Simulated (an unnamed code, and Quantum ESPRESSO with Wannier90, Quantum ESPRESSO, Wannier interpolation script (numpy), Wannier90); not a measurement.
# Ni: Hall conductivities by two programs

Aim: run one cell of Ni through two programs and see how far the Hall conductivities agree.

Calculated with the unnamed code, and Quantum ESPRESSO with Wannier90; PBE, plane waves, spinors with spin–orbit coupling; Wannier interpolation.

**What experiment says.** Anomalous Hall conductivity: -646 S/cm (counted along the magnetisation); bulk nickel, as quoted in X. Wang, D. Vanderbilt, J. R. Yates and I. Souza, arXiv:0708.0858 (2007), Table II.

## (1) Set-up

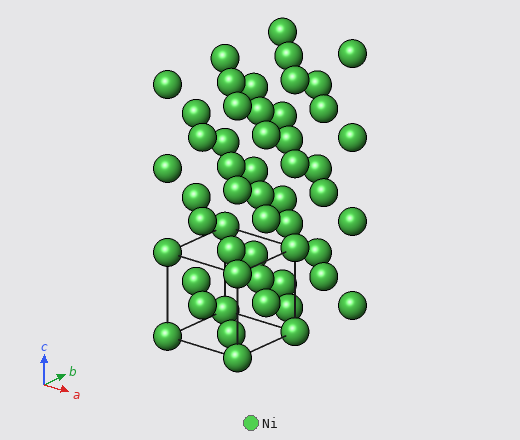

The starting structure, seen from a free direction (nickel green). 1×2×3 cells are drawn. This picture shows the conventional cell, with its axes. Some periodic images of atoms are drawn too.

The cell is taken from the Crystallography Open Database. 

## (2) The state with spin–orbit coupling, the unnamed code

Anomalous and spin Hall currents need spin–orbit coupling here, so the states are spinors from the start. The run fixes the density and the energy scale for the windows of the Wannier step. With the coupling on, the direction of the moments lowers the symmetry and decides which components may be finite. A path through the zone is solved too, as a test for the model.

Starting order: parallel moments, majority spin along (0.58, 0.58, 0.58).

File input.yaml:

```yaml
crystal:
  lattice:
    - [0.0, 1.761935, 1.761935]
    - [1.761935, 0.0, 1.761935]
    - [1.761935, 1.761935, 0.0]
  atoms:
    - { symbol: Ni, position: [0.0, 0.0, 0.0], spin: 0.8, spin_axis: [0.57735027, 0.57735027, 0.57735027] }
kpoints:
  mp_grid: { grid: [10, 10, 10] }
  band_path:
    path:
      - [0.0, 0.0, 0.0]
      - [0.5, 0.0, 0.5]
      - [0.625, 0.25, 0.625]
      - [0.375, 0.375, 0.75]
      - [0.0, 0.0, 0.0]
      - [0.5, 0.5, 0.5]
    npoints: 15
scf:
  occupations: { method: fermi_dirac, width: 0.05 }
  n_extra_bands: 10
  max_iter: 120
hamiltonian:
  xc: pbe
  pseudopotentials: { kind: nc_fr }
magnetization:
  noncollinear: true
  spin_orbit: true
basis:
  ecutwfc: 1070.0
output:
  write_bands: true
  eigenvalues: true
checkpoint:
  write: ck
```

On the command line:

```bash
dft run input.yaml --threads 4 --pin off --max-ram 8192MiB --backend cpu --events-out ev --progress --plain --runs-dir out
```

Numbers of over 12 decimals in the logs are rounded to 6 here.

Output:

```text
Warning: basis.ecutwfc = 1070 eV is below the records' recommended 1333.357926 eV, and the density's cutoff is lower with it unless basis.ecutrho_ratio is high enough to keep the records' density cutoff: compare with a run at a higher cutoff
scf.n_extra_bands = 10 over 18 filled bands (N_el = 18.0): the run solves 28 bands
Engine: dft, aarch64-unknown-linux-gnu
Pseudopotentials: kind: nc_fr
[...]
k-point 0: bands = [... 14 lower, 16.8040, 16.8708, 17.1572, 17.1592, 17.8638, 17.8638, 41.8138, 41.9906, ... 6 higher]
  k-point 1: bands = [... 14 lower, 16.8678, 16.9222, 17.1264, 17.1406, 17.8279, 17.8365, 40.1952, 40.1966, ... 6 higher]
  k-point 2: bands = [... 14 lower, 16.9676, 17.0355, 17.1169, 17.1503, 17.8519, 17.8812, 35.2391, 35.3599, ... 6 higher]
  k-point 115: bands = [... 14 lower, 17.7222, 17.8181, 18.0324, 18.1108, 18.6423, 18.7245, 24.0027, 24.4939, ... 6 higher]
[key lines of the parts left out:]
SCF converged after 11 iterations
Magnetization: |M| = 0.7237 μB,  M = (+0.4178, +0.4178, +0.4178) μB
Free energy (F): -4565.089489 eV
Fermi energy:    18.504609 eV
```

The job ended after 22 s (4 threads of Arm Neoverse N1, shared host; peak memory 0.46 GiB).

Read from the output:

```
Fermi energy  : 18.50 eV
magnetization : 0.7237 μB
```

The run ends ferromagnetic, in the typed pattern.

The cutoff lies under the one recommended for these potentials, to save time; total energies need not be converged at it.

## (3) The Wannier set

The dense sums are done on a tight-binding model made from this coarse mesh. The frozen window covers the Fermi energy, where the model has to be best; the outer window reaches high to give the trial orbitals states to project on.

Trial orbitals: Ni 4s, Ni 4p and Ni 3d (18 spinor functions). The windows are counted from the Fermi energy of the run before: outer to 48.0 eV above it, frozen to 3.0 eV.

input.yaml, the sections that differ from step 2:

```yaml
kpoints:
  mp_grid: { grid: [10, 10, 10] }
checkpoint:
  read: ck
  post_process_only: true
output:
  wannier:
    kmesh: [7, 7, 7]
    projections:
      - { species: Ni, l: s, shell: 4 }
      - { species: Ni, l: p, shell: 4 }
      - { species: Ni, l: d, shell: 3 }
    seedname: w
    disentanglement:
      window: [9.21, 66.5]
      frozen_window: [9.21, 21.5]
      conv_tol: 1.0e-07
      mix: 0.5
    minimise: true
    conv_tol: 1.0e-05
    max_iter: 1500
    write_tb: true
    ahc: { kmesh: [21, 21, 21], sigma_tolerance_s_per_cm: 10.0 }
# crystal, scf, hamiltonian, magnetization, basis: as in step 2
```

Output:

```text
[...]
Ni: the file doesn't list 4p, so it is added from the neutral free atom
[...]
Crystal: 1 atoms, lattice volume = 10.940 Å³
Basis set: ecut = 1070 eV, 893 PW (Γ)
Bands: 28, of which v1, the nominal top of the filled ones, is band 18 counted from 1 (17 counted from 0)
Symmetry: 6 space group operations + 6 with time reversal
[...]
k-points: 116 of 1000 (time reversal used)
[...]
WARN: <dir> 2432 periodic images of 2432 elements of H(R) lie 4.88e-4 to 1.95e-3 Å beyond their element's nearest image, near the 9.77e-4 Å window within which an element is shared among its images; whether they share it moves the interpolated H(k) by 1.9e-2 eV (Frobenius norm, root mean square over the Brillouin zone); at the model's own mesh points H(k) does not change
[key lines of the parts left out:]
Magnetization: |M| = 0.7237 μB,  M = (+0.4178, +0.4178, +0.4178) μB
Free energy (F): -4565.089489 eV
Fermi energy:    18.504609 eV
```

It took 2.9 min on 4 threads; peak memory 1 GiB.

Numbers from this step:

| Item | Value |
| --- | --- |
| gauge-invariant spread | 9.513 Å² |
| total spread | 12.21 Å² |
| line searches of the spread | 55 |
| subspace iterations | 73 |
| mean miss of frozen states between mesh points | 0.007134 eV |

The run warns that some states missed the solver's threshold; the test on the path below shows whether that reached the model.

## (4) Interpolation on dense meshes

The Berry curvature peaks sharply where spin–orbit coupling splits states near the Fermi energy, so the sum is repeated on finer meshes, and a temperature smooths the occupation step.

A script picks the subspace from the projections, lowers the spread by a short descent, and takes spin and orbital operators from the orthonormalised projections. Pairs of states closer than 0.02 eV are damped in the spin and orbital sums (the key broadening serves the optics alone). Meshes are rounded to multiples of the Wannier mesh, and the results are averaged over the point group, which imposes its zeros and equalities. The tops of the windows are set anew from the energies on the Wannier mesh. Vectors are given as (σ_yz, σ_zx, σ_xy). The axis is that of the majority spin, which the programs print as a positive magnetization (up less down electrons); the magnetic moment of electrons points against their spin, so papers that count along it give the other sign.

File berry.in:

```
seed = w
model = projections
fermi_energy = 18.50461
temperature = 300
threads = 4
electrons = 10
moments = 0.426 0.426 0.426
meshes = 49 49 49  105 105 105  154 154 154
reduce_mesh = true
outer_window = 9.21 59.97
frozen_window = 9.21 21.50
subspace_iterations = 15
spread_steps = 150
start = atomic
broadening = 0.2
plane = -0.0 -0.5 -0.5  0 1 0  0 0 1
plane_points = 61
node_window = 0.2
node_mesh = 14
tight_binding_limit = true
bands_file = bands.tsv
path = 0 0 0  0.5 0 0.5  0.625 0.25 0.625  0.375 0.375 0.75  0 0 0  0.5 0.5 0.5
check_window = 1.5
```

On the command line:

```bash
python berry.py berry.in
```

Output:

```text
Wannier interpolation of Berry-phase quantities

 bands 46, functions 18, k-points 343 (7 7 7), neighbours 8
 states in the outer window: 22 to 36; frozen: 10 to 12
 subspace: Omega_I = 10.5039 A^2 after 15 iterations; least singular value of the projections 8.38e-02; spread descent 16 steps; share on the trial orbitals 0.9931
 total spread 17.1155 A^2
   n      centre (A)                     spread (A^2)
   1    0.0000    0.0000    0.0000     1.3790
   2    0.0000    0.0000    0.0000     1.3854
   3    0.0000    0.0000    0.0000     1.7150
   4    0.0000    0.0000    0.0000     1.7236
   5    0.0000    0.0000    0.0000     1.7150
   6    0.0000    0.0000    0.0000     1.7236
[...]
sums are averaged over 12 operations of the point group (6 with time reversal)
 Fermi level of the model for 10 electrons at 300 K: 18.5199 eV (+15 meV from the typed one)

 bands on the path within 1.5 eV of the Fermi level: miss against the run's own, r.m.s. 12.3 meV, largest 102 meV (726 levels)
 model ready after 31 s

 anomalous Hall conductivity at the Fermi level (S/cm)
   mesh            T = 0: yz          zx          xy    |  T: yz          zx          xy       seconds   points summed
   49   49   49       1340.9      1340.9      1340.9  |      1224.8      1224.8      1224.8      36.7    117649
  105  105  105       1279.3      1279.3      1279.3  |      1178.1      1178.1      1178.1      37.1    117992
  154  154  154       1281.9      1281.9      1281.9  |      1202.5      1202.5      1202.5     103.3    351232
 mesh 49 49 49: spin Hall z:xy x:yz y:zx    1698.8    1698.8    1698.8; orbital    1135.7    1135.7    1135.7; Nernst   0.731   0.731   0.731
 mesh 105 105 105: spin Hall z:xy x:yz y:zx    1704.3    1704.3    1704.3; orbital    1168.2    1168.2    1168.2; Nernst   0.889   0.889   0.889
 mesh 154 154 154: spin Hall z:xy x:yz y:zx    1698.3    1698.3    1698.3; orbital    1156.5    1156.5    1156.5; Nernst   0.903   0.903   0.903
 without the off-diagonal position elements, mesh 105 105 105, at T:      1178.0      1178.0      1178.0
 largest part removed by the averaging on the shifted mesh 49 49 49 (noise of model and mesh): ahc 107, shc 29, ohc 82

 at the Fermi level, T = 300 K: states below 10.000, density of states 1.646 /eV a cell
 anomalous Nernst conductivity yz zx xy (A/(m K)):     0.903     0.903     0.903
 plasma energies xx yy zz (eV):    6.713    6.713    6.713
 spin moment of the model (muB):    0.390    0.390    0.390
 orbital moment about the atoms (muB):   0.0327   0.0327   0.0327
 spin Hall conductivity ((hbar/e) S/cm); rows current, columns field
   x         0.0     -260.0      260.0
           369.4       98.1     1698.3
          -369.4    -1698.3      -98.1
   y       -98.1     -369.4    -1698.3
           260.0        0.0     -260.0
          1698.3      369.4       98.1
   z        98.1     1698.3      369.4
         -1698.3      -98.1     -369.4
          -260.0      260.0        0.0
 orbital (atom-centred) Hall conductivity ((hbar/e) S/cm); rows current, columns field
   x         0.0       41.1      -41.1
             6.0      -56.9     1156.5
            -6.0    -1156.5       56.9
   y        56.9       -6.0    -1156.5
           -41.1        0.0       41.1
          1156.5        6.0      -56.9
   z       -56.9     1156.5        6.0
         -1156.5       56.9       -6.0
            41.1      -41.1        0.0
[...]
curvature map on 61 x 61 points: largest |Omega| x y z (A^2)     5327.7    12608.2    12610.8

 touching points of neighbouring bands within 0.2 eV: 26 found (18 s; the search isn't exhaustive)
    k (fractional)              lower band  E-EF (eV)  Chern number
  -0.1044  -0.0001  -0.3685       11      -0.019 line or unresolved
  -0.0001  -0.3685  -0.1044       11      -0.019 line or unresolved
  -0.3685  -0.0001  -0.1044       11      -0.019 line or unresolved
  -0.3624  -0.3624   0.0106       10      -0.067       -1
   0.0106  -0.3624  -0.3624       10      -0.067       -1
  -0.3624   0.0106  -0.3624       10      -0.067       -1
   0.0001   0.1044   0.3685       11      -0.019 line or unresolved
   0.3685   0.1044   0.0001       11      -0.019 line or unresolved
   0.1044   0.3685   0.0001       11      -0.019 line or unresolved
   0.3800   0.3800   0.0023       11       0.059       +1
   0.0023   0.3800   0.3800       11       0.059       +1
   0.3800   0.0023   0.3800       11       0.059       +1
   0.3624  -0.0106   0.3624       10      -0.067       +1
  -0.0106   0.3624   0.3624       10      -0.067       +1
   0.3624   0.3624  -0.0106       10      -0.067       +1
  -0.3800  -0.3800  -0.0023       11       0.059       -1
  -0.0023  -0.3800  -0.3800       11       0.059       -1
  -0.3800  -0.0023  -0.3800       11       0.059       -1
   0.0001   0.3685   0.1044       11      -0.019 line or unresolved
   0.3685   0.0001   0.1044       11      -0.019 line or unresolved
  -0.0001  -0.1044  -0.3685       11      -0.019 line or unresolved
  -0.3685  -0.1044  -0.0001       11      -0.019 line or unresolved
  -0.1044  -0.3685  -0.0001       11      -0.019 line or unresolved
  -0.4790   0.4752   0.4752       10       0.153 line or unresolved
   0.4752   0.4752  -0.4790       10       0.153 line or unresolved
   0.1044   0.0001   0.3685       11      -0.019 line or unresolved

 done after 250 s
```

Elapsed: 4.2 min, on 4 threads; peak memory 0.49 GiB.

The model follows the run's bands within 1.5 eV of the Fermi energy to 12 meV r.m.s. and 102 meV at worst, inside the 50 and 400 meV that were set as limits.

On the meshes from coarse to fine the Hall conductivity along the spin axis at 300 K reads 2121, 2041 and 2083 S/cm. The last step changes it by about 2 %, so at the Fermi energy the sum has settled for this model.

T = 300 K, mesh [154, 154, 154]. Table of anomalous Hall conductivity, yz = zx = xy by shift of the Fermi energy, zero at the neutral filling:

```tsv
shift of the Fermi energy (eV)	anomalous Hall conductivity, yz = zx = xy (S/cm)
-1.50	-334
-1.25	-381
-1.00	-1100
-0.75	-1527
-0.50	-236
-0.25	210
0.00	1202
0.25	648
0.50	164
0.75	88.5
1.00	56.7
1.25	39.5
1.50	29
```

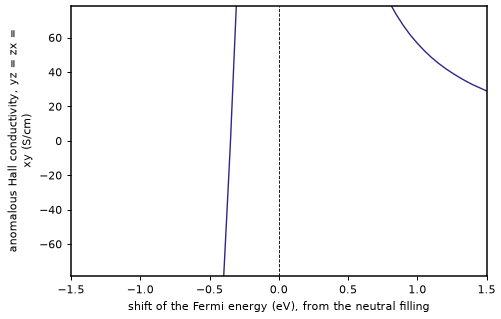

Anomalous Hall conductivity, yz = zx = xy, plotted against shift of the Fermi energy. Below 1 eV the curve runs off the scale.

## (5) Self-consistent run, Quantum ESPRESSO

The second program starts from the same cell and the same pattern of moments (typed as fractions of the valence charge, somewhat larger).

Starting order: parallel moments, majority spin along (0.58, 0.58, 0.58).

File scf.in:

```
&control
  calculation = 'scf', prefix = 'w', outdir = './tmp', pseudo_dir = './pseudo'
/
&system
  ibrav = 0, nat = 1, ntyp = 1
  ecutwfc = 83
  occupations = 'smearing', smearing = 'fd', degauss = 0.003675
  nbnd = 29
  noncolin = .true., lspinorb = .true.
  starting_magnetization(1) = 0.067, angle1(1) = 54.7356, angle2(1) = 45.0000
/
&electrons
  conv_thr = 1e-09, mixing_beta = 0.4, mixing_mode = 'plain', electron_maxstep = 100
/
CELL_PARAMETERS angstrom
 0.00000000 1.76193500 1.76193500
 1.76193500 0.00000000 1.76193500
 1.76193500 1.76193500 0.00000000
ATOMIC_SPECIES
 Ni 1.0 Ni.upf
ATOMIC_POSITIONS crystal
 Ni 0.00000000 0.00000000 0.00000000
K_POINTS automatic
 10 10 10 0 0 0
```

On the command line:

```bash
OMP_NUM_THREADS=1 mpirun -n 4 pw.x -nk 4 -in scf.in > scf.out
```

Output:

```text
[excerpt: banner, timings and solver notes left out]
Program PWSCF v.7.5 starts
     bravais-lattice index     =            0
     lattice parameter (alat)  =       4.7087  a.u.
     unit-cell volume          =      73.8238 (a.u.)^3
     number of atoms/cell      =            1
     number of atomic types    =            1
     number of electrons       =        18.00
     number of Kohn-Sham states=           29
[...]
Called by *egterg:
     Called by h_psi:
     General routines
     Parallel routines
=------------------------------------------------------------------------------=
   JOB DONE.
=------------------------------------------------------------------------------=
=------------------------------------------------------------------------------=
   JOB DONE.
=------------------------------------------------------------------------------=
[key lines of the parts left out:]
total magnetization       =     0.42     0.42     0.42 Bohr mag/cell
!    total energy              =    -335.53391370 Ry
the Fermi energy is    18.5048 ev
convergence has been achieved in  10 iterations
```

Read from the output:

```yaml
fermi_energy: 18.50 eV
magnetization: 0.42, 0.42, 0.42 μB
absolute_magnetization: 0.82 μB
```

The run ends ferromagnetic, in the typed pattern.

## (6) Non-self-consistent run

This interface needs every point of a uniform mesh, without symmetry, and many empty states for the outer window.

File nscf.in:

```
&control
  calculation = 'nscf', prefix = 'w', outdir = './tmp', pseudo_dir = './pseudo', verbosity = 'low'
/
&system
  ibrav = 0, nat = 1, ntyp = 1
  ecutwfc = 83
  occupations = 'smearing', smearing = 'fd', degauss = 0.003675
  nbnd = 46
  noncolin = .true., lspinorb = .true.
  starting_magnetization(1) = 0.067, angle1(1) = 54.7356, angle2(1) = 45.0000
  nosym = .true., noinv = .true.
/
&electrons
  conv_thr = 1e-09, mixing_beta = 0.4, mixing_mode = 'plain', electron_maxstep = 100, diago_full_acc = .true.
/
CELL_PARAMETERS angstrom
 0.00000000 1.76193500 1.76193500
 1.76193500 0.00000000 1.76193500
 1.76193500 1.76193500 0.00000000
ATOMIC_SPECIES
 Ni 1.0 Ni.upf
ATOMIC_POSITIONS crystal
 Ni 0.00000000 0.00000000 0.00000000
K_POINTS crystal
343
 0.0000000000 0.0000000000 0.0000000000 0.00291545
 0.0000000000 0.0000000000 0.1428571429 0.00291545
 0.0000000000 0.0000000000 0.2857142857 0.00291545
 ... (the rest of the uniform mesh)
```

On the command line:

```bash
OMP_NUM_THREADS=1 mpirun -n 4 pw.x -nk 4 -in nscf.in > nscf.out
```

Output:

```text
[excerpt: banner, timings and solver notes left out]
[banner, memory and clock lines left out]
     bravais-lattice index     =            0
     lattice parameter (alat)  =       4.7087  a.u.
     unit-cell volume          =      73.8238 (a.u.)^3
     number of atoms/cell      =            1
     number of atomic types    =            1
     number of electrons       =        18.00
     number of Kohn-Sham states=           46
     kinetic-energy cutoff     =      83.0000  Ry
     charge density cutoff     =     332.0000  Ry
[...]
new r_m :   0.4125 (alat units)  1.9424 (a.u.) for type    1
     The potential is recalculated from file :
     ./tmp/w.save/charge-density
     Starting wfcs are   20 randomized atomic wfcs +   26 random wfcs
     Band Structure Calculation
     End of band structure calculation
     Number of k-points >= 100: set verbosity='high' to print the bands.
     the Fermi energy is    18.5343 ev
     (compare with:    18.5048 eV, computed in scf)
     XML data file, pseudopotentials, collected wavefunctions
```

## (7) Overlaps, projections and spin matrices

Overlaps between neighbouring points give spreads and the position operator; the spin matrices serve the spin current.

File pw2wan.in:

```
&inputpp
  outdir = './tmp', prefix = 'w', seedname = 'w'
  write_mmn = .true., write_amn = .true., write_spn = .true., spn_formatted = .true., write_uHu = .true.
/
```

On the command line:

```bash
OMP_NUM_THREADS=1 mpirun -n 4 pw2wannier90.x -in pw2wan.in > pw2wannier90.out
```

Output:

```text
[excerpt: banner, timings and solver notes left out]
[banner, memory and clock lines left out]
     Reading nscf_save data
     ./tmp/w.save/
     IMPORTANT: XC functional enforced from input :
     Exchange-correlation= PBE
                           (   1   4   3   4   0   0   0)
     Any further DFT definition will be discarded
     Please, verify this is what you really want
     Reading collected, re-writing distributed wavefunctions
      Spin CASE ( non-collinear )
  Wannier mode is: standalone
  -----------------
  *** Reading nnkp
  -----------------
[...]
0.000000    0.000000    0.000000  0  1  1    1.000000
    0.000000    0.000000    0.000000  1  1  1    1.000000
[... cut ...]
  MMN calculated
  ------------------
  *** Compute  Spin
  ------------------
  Number of local k points =      343
     341     342     343
  SPIN calculated
  ----------------
  *** Compute Orb
  ----------------
  *** Compute  uHu
  Number of local k points =      343
     341     342     343
  uHu calculated
  *** SHC terms are not computed
  ----------------
  *** Write bands
  ----------------
  *** Plot info is not printed
  *** Parity info is not printed
  ------------
  *** Stop pp
  ------------
     Internal routines:
     Internal routines:
```

(Continued in part 2 of 2.)

[Logs and program files are shortened in this print: banners, set-up blocks, solver, clock and traceback lines can be left out without a mark of their own.]

[Logs are printed without paths, hosts, clocks, repeated set-up lines and the standing remarks that a program may print on its own settings, such as how far it seeks lower states.]

[Hosts, paths, dates, database ids (printed as entryN), source tags and the programs' standing remarks are cut or masked in the printed files.]

[Where a cell is said to come from a database of computed structures, the database is the Materials Project.]

[Lattice constants of own cells that a recipe calls measured were typed without a cited source.]
